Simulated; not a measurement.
# Pb_Al (0) in a 72-atom cell of AlGaN2 (P3m1), part 2 of 2

One charge state (0) of a substitutional impurity in AlGaN2 (P3m1), run in a cell of 72 host atoms with 1 Al taken out and 1 Pb put in.

Plane-wave PAW DFT, PBEsol; relaxation and single points of a defect supercell.

So far: Set-up; Relaxing the atoms, PBEsol.

### Step 3. Levels and charges at this geometry

Level of this step: plane-wave PAW DFT, PBEsol; single point of a neutral defect supercell on the structure relaxed with PBEsol.

The relaxed structure is kept and the sampling changed to a 2×2×2 shifted mesh. This run also reports how far each state near the gap is spread, and the spin density at the nuclei.

The sampling is now a 2×2×2 shifted mesh.

The input, q0_M1.point/input.yaml:

```yaml
crystal:
  checkpoint: "../q0_M1.relax.run"
  host: checkpoint
basis:
  ecutwfc: 420
  xc_grid: 2
hamiltonian:
  xc: pbesol
kpoints:
  mp_grid: { grid: [2, 2, 2], shift: [0.5, 0.5, 0.5] }
magnetization:
  spin_polarized: true
  initial_magnetization: 1
  spin_locking: { lock_magnetization: hard }
scf:
  occupations: { method: fermi_dirac, width: 0.01 }
  max_iter: 60
output:
  forces: true
  eigenvalues: true
  charged_corrections:
    epsilon: [5.11, 5.11, 5.28]
    static_epsilon: [9.11, 9.11, 10.27]
    defect_position: [0.666667, 0.666667, 0.499765]
  eigenstates: { localisation: true }
  populations: true
  efg: {}
  band_densities: [{ bands: [v1, v1] }, { bands: [c1, c1] }]
  write_density: true
  write_potential: true
  volumetric_format: npy
checkpoint:
  read: "../q0_M1.relax.run"
  write: "../q0_M1.point.run"
  compress: false
  write_wavefunctions: false
  write_every: 100000
```

Command:

```sh
dft run input.yaml --threads 4 --pin off --max-ram 7536MiB --backend cpu --events-out ev --progress --plain --runs-dir out
```

Numbers of over 12 decimals in the logs are rounded to 6 here.

The log of the run:

```text
[...]
crystal.checkpoint: the structure is that of <dir>, a `relax` run, at its step 9: its result, under pbesol at a charge of 0 e; 72 atoms read, 0 with a starting moment; crystal.structure_sha256 for this input is
Pb: output.efg is read without spin–orbit coupling, which moves field gradients at and beside such atoms by some per cent and up to a factor of two; PAW files take it under magnetization.noncollinear and magnetization.spin_orbit
[...]
Crystal: 72 atoms, lattice volume = 786.622 Å³
Basis set: ecut = 420 eV, 15335 PW (Γ), exchange–correlation on 128×128×144 points (8 copies of the dense FFT grid, shifted against one another)
Bands: 312, of which v1, the nominal top of the filled ones, is band 240 counted from 1 (239 counted from 0)
Symmetry: 1 space group operations
[...]
k-points: 4 of 8 (time reversal used)
[...]
Starting moments: Σ|m| = 1 μB on 72 of 72 sites; this step starts from the density that it was given
[...]
SCF iter   8: F=-101741.946677 eV  HF=-101741.946677 eV  |F-HF|=3.03e-9  |Δ(HF+E_count)|=   3.58e-8  Δρ=8.21e-7 (↑8.21e-7 ↓7.99e-7)  dr2=1.39e-8  dr2_m=3.10e-10  M=1.000 μB ∫|m|=1.146 μB  ethr=2.09e-11  ⟨swp⟩=12.0  Hψ=16669  notcnv=0
SCF 1 converged in 8 iterations: F = -101741.946677 eV  dr2 = 1.39e-8
[...]
SCF converged after 8 iterations
Stability checked in part: among states of this total moment the steps that led to this state did not find it unstable. No probe was made; neither looks for a lower state of another moment (fixed_total_moment; see scf.lower_state_search)
Magnetization: 1.0000 μB (240.0000 up, 239.0000 down)
Absolute magnetization: 1.1044 μB (∫|ρ↑−ρ↓|, with the PAW one-centre terms)
[...]
Per-site moments (μB) at R_I (Å): [(1.9970012842369204e-5, 0.768123), (8.739487237633347e-5, 0.796860), (0.000470143, 0.784404), [... 69 left out ...]
Free energy (F): -101741.946677 eV
[...]
Internal energy: -101741.946677 eV  (E = F + TS)
E sigma→0 (E₀):  -101741.946677 eV
Fermi energy:    11.130632 (↑ 11.695475, ↓ 9.955631) eV
[...]
--- Forces (eV/Å), atoms counted from 1 ---
  atom   1  Al     0.07068770    -0.00229521     0.02277812
  atom   2  Ga     0.01222408    -0.00703875     0.00819504
  [... 14 atoms left out ...]
  atom  17  Al     0.01752735    -0.01099523     0.01162550
  [... 15 atoms left out ...]
  atom  33  Al     0.03763376    -0.05738323     0.02329912
  [... 5 atoms left out ...]
  atom  39  N      0.02713239     0.09763468    -0.01829124
  [... 1 atom left out ...]
  atom  41  Al     0.01110880    -0.01144154     0.00672432
  [... 5 atoms left out ...]
  atom  47  N     -0.03789373     0.02519508    -0.05038774
  [... 1 atom left out ...]
  atom  49  Al     0.01450585    -0.00469064     0.00662902
  [... 7 atoms left out ...]
  atom  57  Al     0.01850916    -0.00508696     0.01236049
  [... 7 atoms left out ...]
  atom  65  Pb     0.01544986    -0.00939568    -0.00303873
  [... 2 atoms left out ...]
  atom  68  N     -0.00209478    -0.00551198    -0.01831024
  [... 2 atoms left out ...]
  atom  71  N     -0.07874067    -0.07516872    -0.01239277
  [... 1 atom left out ...]
  max |Σ_I F_I| component: 3.07e-4 eV/Å
--- PAW observables at the nuclei: V_zz in 10²¹ V/m², potentials from the cell's mean, atoms counted from 1 ---
  [... 32 lines on atoms farther from the defect left out ...]
  atom  17  Al V_zz =    +0.865684   η = 0.9891   by run symmetry: allowed
            electrostatic potential = -1233.050170 V   contact ρ = 10040.250774 e/Å³   contact ρ_s (e/Å³): all electrons -0.024154, valence -0.024107
  [... 30 lines on atoms farther from the defect left out ...]
  atom  33  Al V_zz =    -0.892232   η = 0.8687   by run symmetry: allowed
[...]
atom  39  N  V_zz =    -2.004675   η = 0.7800   by run symmetry: allowed
[...]
atom  41  Al V_zz =    +0.854127   η = 0.9153   by run symmetry: allowed
[...]
atom  47  N  V_zz =    -2.008194   η = 0.8497   by run symmetry: allowed
[...]
atom  49  Al V_zz =    +0.851600   η = 0.9154   by run symmetry: allowed
[...]
atom  57  Al V_zz =    +0.866868   η = 0.9790   by run symmetry: allowed
[...]
atom  65  Pb V_zz =    +5.349924   η = 0.0512   by run symmetry: allowed
[...]
atom  68  N  V_zz =    -0.306874   η = 0.0026   by run symmetry: allowed
[...]
atom  71  N  V_zz =    -2.005733   η = 0.7761   by run symmetry: allowed
[...]
--- Band table (eV; the first three rows and the last of 8) ---
[...]
[... further k-points left out ...]
--- Löwdin populations: 72 sites ---
  site symbol       q [e]    m [muB]
     0     Al      1.9205     0.0008
     1     Ga     12.2724     0.0005
  [... 14 atoms left out ...]
    16     Al      1.9209     0.0006
  [... 15 atoms left out ...]
    32     Al      1.9205     0.0008
  [... 5 atoms left out ...]
    38      N      5.8794     0.1710
  [... 1 atom left out ...]
    40     Al      1.9198     0.0008
  [... 5 atoms left out ...]
    46      N      5.8798     0.1576
  [... 1 atom left out ...]
    48     Al      1.9199     0.0008
  [... 7 atoms left out ...]
    56     Al      1.9209     0.0006
  [... 7 atoms left out ...]
    64     Pb     12.9540     0.1900
  [... 2 atoms left out ...]
    67      N      5.7423     0.1966
  [... 2 atoms left out ...]
    70      N      5.8794     0.1716
  [... 1 atom left out ...]
  spilling = 0.003906 (of n_electrons = 479.000000)
--- Band densities, each state counted as filled ---
  window                                       electrons  max residual (eV)  cut levels
  bands: [v1, v1]                    1.000000 + 1.000000             4.7e-5           0
  bands: [c1, c1]                    1.000000 + 1.000000             4.6e-5           0
```

Elapsed: 3.1 min, on 4 threads of Arm Neoverse V2, shared host; peak memory 4.9 GiB.

The column dr2 measures how far the density is from self-consistency, as an energy; F and HF (Harris–Foulkes) agree once it is small.

Under PBEsol at a 2×2×2 shifted mesh the largest force component on this structure is 0.10 eV/Å.

From eigenstates.tsv, first k-point; energies on the run's zero. The participation number counts the atoms that a state is spread over, of 72; bands count from 0.

```
spin  band  energy (eV)  occupation  participation  largest share on  share
down   233        8.160        1.00           40.5               N40   0.05
down   234        8.208        1.00           35.4               N68   0.06
down   235        8.259        1.00           41.7               N60   0.05
down   236        8.286        1.00           37.3                N8   0.06
down   237        8.440        1.00           32.2               N68   0.08
down   238        8.506        1.00           38.3               N68   0.06
down   239       11.415        0.00            7.7              Pb65   0.21
down   240       12.891        0.00           59.9              Pb65   0.04
down   241       13.173        0.00           53.8              Pb65   0.06
down   242       13.328        0.00           46.2              Pb65   0.08
down   243       13.501        0.00           61.8              Pb65   0.04
  up   234        8.184        1.00           34.5               N28   0.06
  up   235        8.229        1.00           42.8               N60   0.04
  up   236        8.260        1.00           40.6                N8   0.06
  up   237        8.382        1.00           40.5               N68   0.05
  up   238        8.472        1.00           38.8               N56   0.05
  up   239       11.002        1.00            7.4              Pb65   0.21
  up   240       12.851        0.00           54.2              Pb65   0.05
  up   241       13.117        0.00           50.1              Pb65   0.08
  up   242       13.256        0.00           34.7              Pb65   0.11
  up   243       13.466        0.00           61.2              Pb65   0.04
  up   244       13.587        0.00           60.1              Pb65   0.04
```

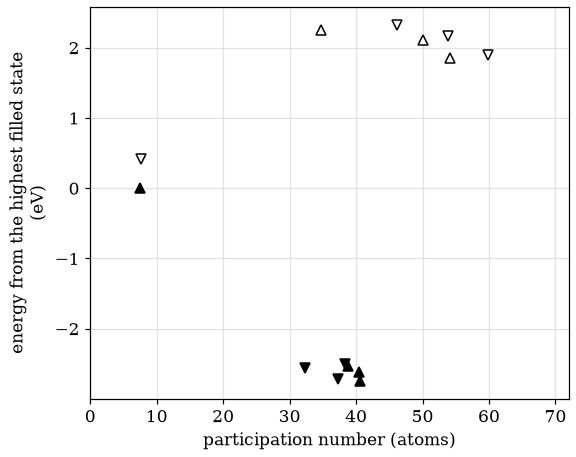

States next to the filling edge at the first k-point: energy against spread. Filled marks are occupied, open marks empty; triangles up and down are the spins.

Under PBEsol at the first k-point of a 2×2×2 shifted mesh, the highest filled state is spin up, spread over 7 of 72 atoms, and the lowest empty one, 0.41 eV above it, is spin down, spread over 8 of 72 atoms.

Löwdin populations of the atoms near the centre, and their excess over far atoms of the same element, which can also hold differences between inequivalent host sites (the log counts sites from 0):

```
atom  distance from the centre (Å)  electrons  excess
Pb65                          0.06     12.954       -
 N47                          2.19      5.880  -0.002
 N39                          2.21      5.879  -0.002
 N71                          2.21      5.879  -0.002
 N68                          2.31      5.742  -0.139
Al41                          3.19      1.920   0.014
Al49                          3.19      1.920   0.014
Al57                          3.19      1.921   0.015
```

The largest moments in the atoms' spheres: N68 0.16, N71 0.13, N39 0.13, N47 0.12, Pb65 0.09, N7 0.01 μB.

Contact couplings A = (2/3) μ0 ge μB gN μN ρs / (2S h), for each element's most abundant magnetic isotope:

```
atom  isotope  distance from the centre (Å)  contact spin density (e/Å³)  A (MHz)
Pb65    207Pb                          0.06                          147  20626.5
 N68      14N                          2.31                         1.02     49.0
 N71      14N                          2.21                        0.795     38.1
 N39      14N                          2.21                        0.795     38.1
 N47      14N                          2.19                        0.779     37.3
Ga66     69Ga                          3.24                       -0.143    -22.8
Ga34     69Ga                          3.24                       -0.143    -22.8
Ga42     69Ga                          3.24                       -0.142    -22.7
Ga70     69Ga                          3.20                      -0.0864    -13.8
Ga38     69Ga                          3.20                      -0.0859    -13.7
```

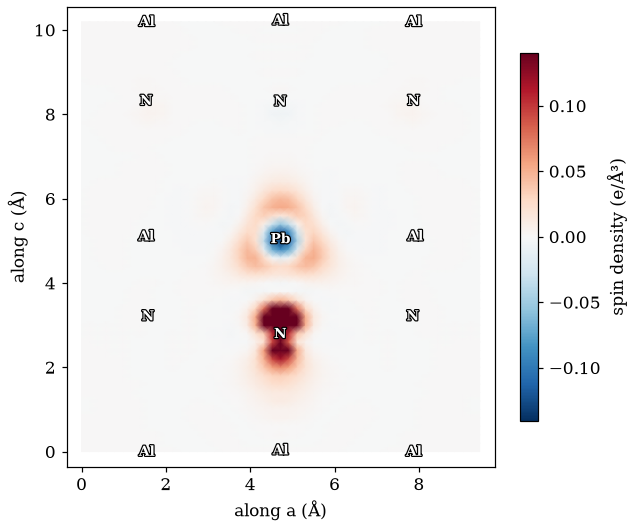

Spin density in the ac plane at fractional y = 0.667, through the centre, with atoms of Al and N and Pb within 0.45 Å of it.

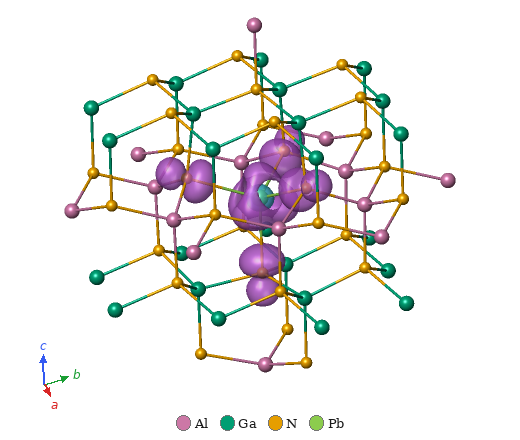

Surfaces of spin density = ±0.035 e/Å³, which hold about 50 % of the integral of its size. The two colours are the two signs. Atoms within 5.5 Å of the centre are drawn.

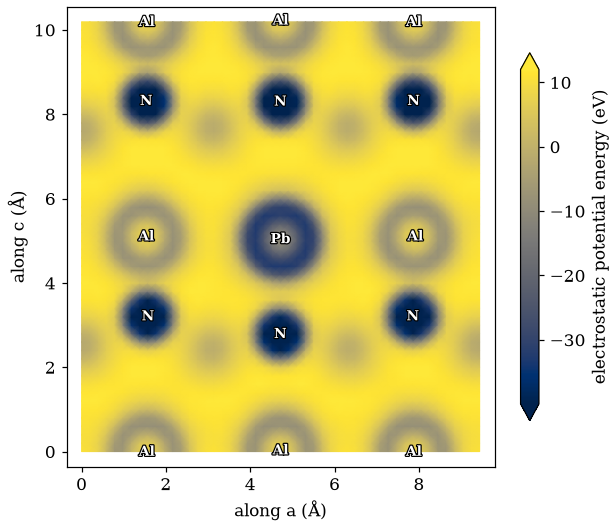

Electrostatic potential energy in the ac plane at fractional y = 0.667, through the centre, with atoms of Al and N and Pb within 0.45 Å of it. With pseudopotentials it is smooth inside the atoms' cores, unlike the true potential.

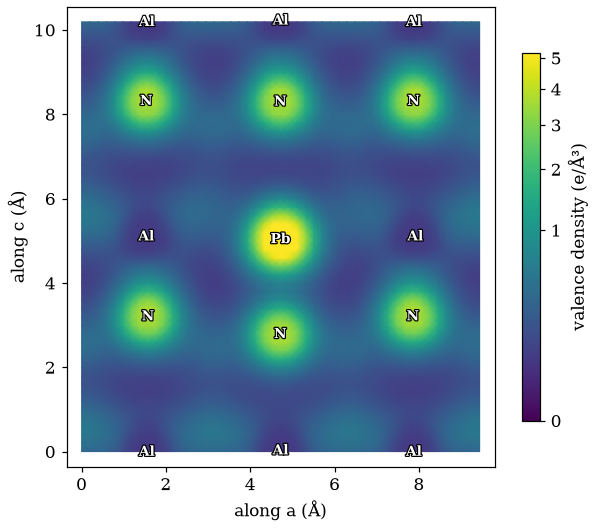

Valence density in the ac plane at fractional y = 0.667, through the centre, with atoms of Al and N and Pb within 0.45 Å of it. It is the smooth field of the valence electrons, not physical close to the nuclei. The colour scale is stretched toward low values.

From the caveats of place-levels on the PBEsol run of this state at a 2×2×2 shifted mesh, each cut to its opening words:

- charge 0 (1 μB): its displacements don't fall off away from the defect: farther atoms stand 0.017 Å off the host's places

### Step 4. What came out

```
charge                                                                 : 0
total moment                                                           : 1.00 μB, locked in the input
energy gained in the first finished relaxation of this state as set up : 6.22 eV, from the randomly displaced start
largest displacement from the ideal sites                              : 0.42 Å
neighbours of Pb65                                                     : N 2.22, N 2.23, N 2.23, N 2.26, Al 3.18, Al 3.18, Ga 3.19, Ga 3.19, Al 3.19, Al 3.19, Al 3.20, Al 3.20, Ga 3.20 Å
move of Pb65 off its site                                              : 0.06 Å
highest filled state at the first k-point                              : spin up, spread over 7 of 72 atoms
lowest empty state at the first k-point                                : 0.41 eV above it, spin down, spread over 8 of 72 atoms
largest moment in an atom's sphere                                     : 0.16 μB on N68
largest contact hyperfine coupling                                     : 20626 MHz (207Pb, Pb65)
```

What this shows: At charge 0 the cell relaxes by 6.22 eV from its start (a figure that depends in part on that start) in its first finished relaxation; after the last one (PBEsol) atoms stand up to 0.42 Å from the ideal sites; at the first k-point the highest filled state is spread over 7 of 72 atoms and the lowest empty one lies 0.41 eV above it. place-levels (PBEsol) holds charge 0 at 1 μB, and puts (0/−1) at 2.26 eV above the valence top, with a gap of 2.82 eV. The energy fell by 6.224 eV from the randomly displaced start; against the sites as typed, N68 ends farthest off, by 0.42 Å, once the mean shift is taken out. Limits: PBEsol makes the gap too small and tends to spread out bound carriers; spin–orbit coupling, which can matter with heavy atoms, is left out.

[Logs are printed without paths, hosts, clocks, repeated set-up lines and the standing remarks that a program may print on its own settings, such as how far it seeks lower states.]

[Hosts, paths, dates, database ids (printed as entryN), source tags and the programs' standing remarks are cut or masked in the printed files.]

[A defect's name tells the site on which it was built; relaxed atoms can leave that site.]

[For some hosts the program warned that the k-mesh of the response run may be too coarse for force constants and the static dielectric constant; such warnings are not shown here.]
